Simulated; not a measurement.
# How GaP (F-43m) expands on warming, part 2 of 4

Wanted: α(T), C_P(T) and B(T) of GaP in the quasi-harmonic approximation.

Measurements to reproduce:
- volume expansion coefficient 15.9 1e-6/K, heat capacity C_P per formula unit 44.2 J/mol/K and bulk modulus 88.7 GPa near room temperature (given in “High-Throughput Prediction of Finite-Temperature Properties using the Quasi-Harmonic Approximation”, 2016, arXiv:1603.06924)

DFT LDA, scalar-relativistic, plane waves, PAW (the session's first sound run).

So far, gap on the k-mesh (eV): step 2 (probe on a coarse mesh) 1.49; step 3 (relaxing cell and atoms, k-mesh 8×8×8, smearing width 0.02 eV) 1.43.

## 5. Phonons on strained cells, functional LDA, q-mesh 2×2×2

The study relaxes the crystal at several strains, solves the phonons on some of them and minimises the free energy at each temperature (static energy, vibrations, the electrons in a metal, and PV under a set pressure); the q-mesh sets how far the force constants reach.

Contents of input.yaml:

```yaml
crystal:
  lattice:
    - [0.0, 2.6956500659, 2.6956500659]
    - [2.6956500659, 0.0, 2.6956500659]
    - [2.6956500659, 2.6956500659, 0.0]
  atoms:
    - { symbol: Ga, position: [0.0, 0.0, 0.0] }
    - { symbol: P, position: [0.25, 0.25, 0.25] }
kpoints:
  mp_grid: { grid: [8, 8, 8] }
hamiltonian:
  xc: lda
scf:
  occupations: { method: fixed }
output:
  eigenvalues: true
phonons:
  method: dfpt
  qmesh: [2, 2, 2]
  temperatures: { t_max: 800.0, t_step: 50 }
  thermal_expansion: {}
```

The run is started by

```sh
dft run input.yaml --threads 4 --pin off --max-ram 16384MiB --backend cpu --events-out ev --progress --plain --runs-dir out
```

Numbers of over 12 decimals in the logs are rounded to 6 here.

The program printed:

```text
Warning: phonons: the dynamical matrix that this run interpolates holds no multipole term above the dipole-dipole one, and a site of this crystal is no centre of inversion, so its interpolated transverse optical and acoustic branches and sound speeds can stay off near Gamma, and the density of states and the thermodynamics with them. What a run solves at a wave vector of phonons.qpoints, Gamma apart, where the deck admits one, is free of this, and under fd what a larger phonons.supercell samples
[...]
Crystal: 2 atoms, lattice volume = 39.176 Å³
Basis set: ecut = 487.2 eV, 941 PW (Γ), exchange–correlation on 60×60×60 points (8 copies of the dense FFT grid, shifted against one another)
Bands: 13, of which v1, the nominal top of the filled ones, is band 9 counted from 1 (8 counted from 0)
Symmetry: 24 space group operations
[...]
k-points: 29 of 512 (time reversal used)
[...]
SCF iter   1: F=—  HF=-4433.772982 eV  |F-HF|=—  |Δ(HF+E_count)|=         —  Δρ=6.31e-3  dr2=1.57e-2  ethr=1.77e-3  ⟨swp⟩=5.1  Hψ=2011  notcnv=0  defer=51
[...]
SCF iter   8: F=-4433.766926 eV  HF=-4433.766926 eV  |F-HF|=1.82e-12  |Δ(HF+E_count)|=  3.09e-11  Δρ=2.29e-8  dr2=1.08e-13  ethr=1.00e-12  ⟨swp⟩=10.6  Hψ=2614  notcnv=0
SCF 1 converged in 8 iterations: F = -4433.766926 eV  dr2 = 1.08e-13
[...]
relax step   1: F+E_penalty+E_count = -4433.76692598 eV  Δ(F+E_penalty+E_count) = +0.000e0 eV  max|allowed force component| = 2.868e-16 eV/Å  Δτ_max = 0.0000 Å  (8 SCF iters, accepted)
SCF converged after 8 iterations
Free energy (F): -4433.766926 eV
[...]
Internal energy: -4433.766926 eV  (E = F + TS)
E sigma→0 (E₀):  -4433.766926 eV
Fermi energy:    7.260953 eV
[...]
--- Stress (GPa, compression-positive) ---
       -0.011953      -0.000000      -0.000000
       -0.000000      -0.011953       0.000000
        0.000000       0.000000      -0.011953
  P = ⅓ Tr σ = -0.0120 GPa (-0.120 kbar)
--- Band table (eV; the first three rows and the last of 29) ---
  k-point 0: bands = [... 5 lower, -5.5089, 7.2610, 7.2610, 7.2610, 9.1422, 11.0384, 11.0384, 11.0384]
  k-point 1: bands = [... 5 lower, -5.2977, 5.5789, 7.0145, 7.0145, 9.7183, 11.4057, 11.4057, 11.6759]
  k-point 2: bands = [... 5 lower, -4.6977, 3.2509, 6.5574, 6.5574, 9.3630, 11.9246, 11.9246, 13.6082]
  k-point 28: bands = [... 5 lower, -2.2473, 0.4737, 3.4831, 3.6262, 11.8594, 12.1652, 13.2562, 13.3178]
── thermal expansion: 3 new cells, 3 in all ──
thermal expansion: relaxation of cell 2
thermal expansion: relaxation of cell 3
── thermal expansion: 2 new cells, 5 in all ──
thermal expansion: relaxation of cell 4
thermal expansion: lower-state search of cell 4
thermal expansion: phonons of cell 4
thermal expansion: relaxation of cell 5
thermal expansion: phonons of cell 5
── thermal expansion: 5 new cells, 10 in all ──
thermal expansion: relaxation of cell 6
thermal expansion: relaxation of cell 7
thermal expansion: relaxation of cell 8
thermal expansion: relaxation of cell 9
thermal expansion: relaxation of cell 10
thermal expansion: phonons of cell 6
thermal expansion: phonons of cell 7
WARN: thermal expansion: narrow_supercell: the supercell is narrow for a crystal that has a band gap and may be polar, so the expansion can be far off: type phonons.supercell or phonons.qmesh [3, 3, 3] or more in a new run
--- Relaxed structure (1 steps of the walk, 1 accepted, 0 SCFs on fresh bases) ---
  F+E_penalty+E_count = -4433.76692598 eV   max|allowed force component| = 2.868e-16 eV/Å
  atoms:
    - { symbol: Ga, position: [0.0, 0.0, 0.0] }
    - { symbol: P, position: [0.25, 0.25, 0.25] }
--- Thermal expansion: 10 cells in 3 rounds, 0 GPa ---
  no lower state was reached at cell 4
  without vibrations: a 3.81206, b 3.81206, c 3.81206 Å, V 39.1709 Å³, B 90.18 GPa
  at 0 K: a 3.81766, b 3.81766, c 3.81766 Å, V 39.3437 Å³, B 88.83 GPa
  zero-point expansion: a +0.147, b +0.147, c +0.147, V +0.441 %
      T/K        a/Å        b/Å        c/Å       V/Å³ | expansion of a, b, c, V (1e-6/K)   | that of V in the mean from 25 °C | C_P, C_V (J/mol K of the cell) | B_T, B_S (GPa)
     0.00    3.81766    3.81766    3.81766    39.3437 |    0.00    0.00    0.00    0.00 |    4.11 |     0.000     0.000 |    88.83    88.83
   100.00    3.81747    3.81747    3.81747    39.3379 |   -0.04   -0.04   -0.04   -0.12 |    6.92 |    21.931    21.931 |    88.54    88.54
   200.00    3.81800    3.81800    3.81800    39.3543 |    2.57    2.57    2.57    7.70 |    9.74 |    37.381    37.356 |    87.69    87.75
   298.15    3.81921    3.81921    3.81921    39.3919 |    3.77    3.77    3.77   11.31 |       - |    43.452    43.374 |    86.69    86.85
   350.00    3.82000    3.82000    3.82000    39.4162 |    4.13    4.13    4.13   12.38 |   11.88 |    45.108    44.998 |    86.15    86.36
   450.00    3.82167    3.82167    3.82167    39.4678 |    4.57    4.57    4.57   13.71 |   12.69 |    46.995    46.824 |    85.08    85.39
   550.00    3.82347    3.82347    3.82347    39.5238 |    4.86    4.86    4.86   14.57 |   13.29 |    48.036    47.803 |    84.01    84.42
   650.00    3.82537    3.82537    3.82537    39.5827 |    5.07    5.07    5.07   15.21 |   13.77 |    48.679    48.382 |    82.93    83.44
   750.00    3.82735    3.82735    3.82735    39.6441 |    5.25    5.25    5.25   15.74 |   14.17 |    49.115    48.752 |    81.86    82.47
   800.00    3.82836    3.82836    3.82836    39.6755 |    5.32    5.32    5.32   15.97 |   14.34 |    49.285    48.889 |    81.32    81.98
  the static fit leaves 0.001 meV an atom of the energies and, of the stresses, 0.000 GPa of each cell's largest along a strain (root mean squares over the cells), whose Pulay part it has at -0.013 GPa
  vibrations' free energy: its fit passes through its cells
  the electrons' free energy at temperature is not in it: every band gap is over 0.83 eV
  free energies summed between the sampled wave vectors
  estimated error of the fitted expansion in any direction: up to 0.015e-6/K, at 500 K, with few degrees of freedom (an estimate, not a bound: it was exceeded on models of known expansion)
  by sums over the sampled wave vectors an expansion of the volume parts by up to 3.69e-6/K
  by a static energy of one degree less an expansion of the volume parts by up to 0.00e-6/K
  band gaps on the cells' k-points are 1.367 to 1.489 eV
  narrow_supercell: the supercell is narrow for a crystal that has a band gap and may be polar, so the expansion can be far off: type phonons.supercell or phonons.qmesh [3, 3, 3] or more in a new run
```

Run time: 93 s. Hardware: 4 threads of Arm Neoverse V1, shared host; peak memory 0.7 GiB; 5.6 min of CPU time.

This step gave:

```
pressure                                         : -0.01195 GPa
volume expansion coefficient at 298 K            : 11.31 1e-6/K
C_P at 298 K                                     : 21.73 J/mol-atom/K
entropy at 298 K                                 : 26.36 J/mol-atom/K
isothermal bulk modulus at 298 K                 : 86.69 GPa
Grüneisen parameter at 298 K                     : 0.5362
volume at 298 K                                  : 19.70 Å³/atom
principal linear expansion coefficients at 298 K : 3.77, 3.77, 3.77 1e-6/K
```

Strained cells of the study; zero-point energy where phonons were solved; the pressures are stresses at a fixed cutoff and can carry an offset from the finite basis. Expansion cells, by row:

```
cell  |a| (Å)  |b| (Å)  |c| (Å)  V (Å³/atom)  E - E_lowest (meV/atom)  pressure, compression positive (GPa)  gap (eV)  zero-point energy (meV/atom)
   1    3.812    3.812    3.812        19.59                        0                                -0.025     1.431                             -
   2    3.843    3.843    3.843        20.06                    3.122                                -2.067     1.478                             -
   3    3.782    3.782    3.782        19.13                    3.177                                 2.247      1.38                             -
   4    3.812    3.812    3.812        19.59                        0                                -0.035     1.431                          46.5
   5    3.831    3.831    3.831        19.89                    1.257                                -1.338     1.462                         45.78
   6    3.821    3.821    3.821        19.73                    0.286                                -0.654     1.446                         46.17
   7    3.839    3.839    3.839           20                     2.43                                -1.835     1.473                         45.49
   8    3.775    3.775    3.775        19.01                    4.978                                 2.846     1.367                             -
   9    3.793    3.793    3.793         19.3                    1.208                                 1.359       1.4                             -
  10    3.853    3.853    3.853        20.22                    5.382                                -2.672     1.489                             -
```

Quasi-harmonic; a, b, c are the run's own cell vectors. Expansion, by row:

```csv
T (K),a (Å),b (Å),c (Å),alpha (deg),beta (deg),gamma (deg),cell volume (Å³/cell),alpha_a (1e-6/K),alpha_b (1e-6/K),alpha_c (1e-6/K),alpha_V (1e-6/K),C_P (J/mol-atom/K),C_V (J/mol-atom/K),S (J/mol-atom/K),B_T (GPa),B_S (GPa),Grueneisen,extrapolation,fit error (1e-6/K)
0,3.818,3.818,3.818,60,60,60,39.34,0,0,0,0,0,0,0,88.83,88.83,-,0,0
50,3.818,3.818,3.818,60,60,60,39.34,-0.86,-0.86,-0.86,-2.59,5.008,5.008,2.536,88.77,88.78,-0.545,0,0
100,3.817,3.817,3.817,60,60,60,39.34,-0.04,-0.04,-0.04,-0.12,10.97,10.97,7.894,88.54,88.54,-0.012,0,0
150,3.818,3.818,3.818,60,60,60,39.34,1.45,1.45,1.45,4.36,15.65,15.65,13.28,88.15,88.17,0.291,0,0
200,3.818,3.818,3.818,60,60,60,39.35,2.57,2.57,2.57,7.7,18.69,18.68,18.24,87.69,87.75,0.428,0,0.01
250,3.819,3.819,3.819,60,60,60,39.37,3.3,3.3,3.3,9.89,20.57,20.54,22.63,87.19,87.3,0.498,0,0.01
298.1,3.819,3.819,3.819,60,60,60,39.39,3.77,3.77,3.77,11.31,21.73,21.69,26.36,86.69,86.85,0.536,0,0.01
300,3.819,3.819,3.819,60,60,60,39.39,3.78,3.78,3.78,11.35,21.76,21.72,26.49,86.68,86.83,0.537,0,0.01
350,3.82,3.82,3.82,60,60,60,39.42,4.13,4.13,4.13,12.38,22.55,22.5,29.91,86.15,86.36,0.562,0,0.01
400,3.821,3.821,3.821,60,60,60,39.44,4.38,4.38,4.38,13.13,23.1,23.03,32.96,85.62,85.88,0.58,0,0.01
450,3.822,3.822,3.822,60,60,60,39.47,4.57,4.57,4.57,13.71,23.5,23.41,35.7,85.08,85.39,0.592,0,0.01
500,3.823,3.823,3.823,60,60,60,39.5,4.73,4.73,4.73,14.18,23.79,23.69,38.19,84.54,84.9,0.602,0,0.02
550,3.823,3.823,3.823,60,60,60,39.52,4.86,4.86,4.86,14.57,24.02,23.9,40.47,84.01,84.42,0.609,0,0.01
600,3.824,3.824,3.824,60,60,60,39.55,4.97,4.97,4.97,14.91,24.2,24.06,42.57,83.47,83.93,0.616,0,0.01
650,3.825,3.825,3.825,60,60,60,39.58,5.07,5.07,5.07,15.21,24.34,24.19,44.51,82.93,83.44,0.621,0,0.01
700,3.826,3.826,3.826,60,60,60,39.61,5.16,5.16,5.16,15.48,24.46,24.29,46.32,82.39,82.95,0.626,0,0.01
750,3.827,3.827,3.827,60,60,60,39.64,5.25,5.25,5.25,15.74,24.56,24.38,48.01,81.86,82.47,0.631,0,0.01
800,3.828,3.828,3.828,60,60,60,39.68,5.32,5.32,5.32,15.97,24.64,24.44,49.6,81.32,81.98,0.635,0,0.01
```

The expansion coefficient by temperature; values in 1e-6/K:

```
temperature (K)  volume  principal 1
              0       0            0
             50   -2.59        -0.86
            100   -0.12        -0.04
            150    4.36         1.45
            200     7.7         2.57
            250    9.89          3.3
            298    11.3         3.77
            300    11.3         3.78
            350    12.4         4.13
            400    13.1         4.38
            450    13.7         4.57
            500    14.2         4.73
            550    14.6         4.86
            600    14.9         4.97
            650    15.2         5.07
            700    15.5         5.16
            750    15.7         5.25
            800    16.0         5.32
```

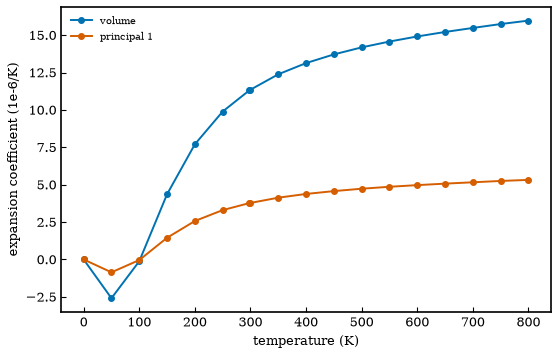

Expansion coefficient against temperature.

At 298 K the volume expansion is 11.3 × 10⁻⁶/K and B_T is 86.7 GPa. The log warns that this q-mesh is too narrow, so the figure can be far off. The program raised the cutoff to 487.2 eV by itself: with no cutoff typed, the study takes about 1.16 times the default for its relaxations and scales it with the volume for the phonons.

[end of part 2 of 4]

[Logs are printed without paths, hosts, clocks, repeated set-up lines and the standing remarks that a program may print on its own settings, such as how far it seeks lower states.]

[Hosts, paths, dates, database ids (printed as entryN), source tags and the programs' standing remarks are cut or masked in the printed files.]

[A step with changed settings may run another functional than the one named; its input shows which.]
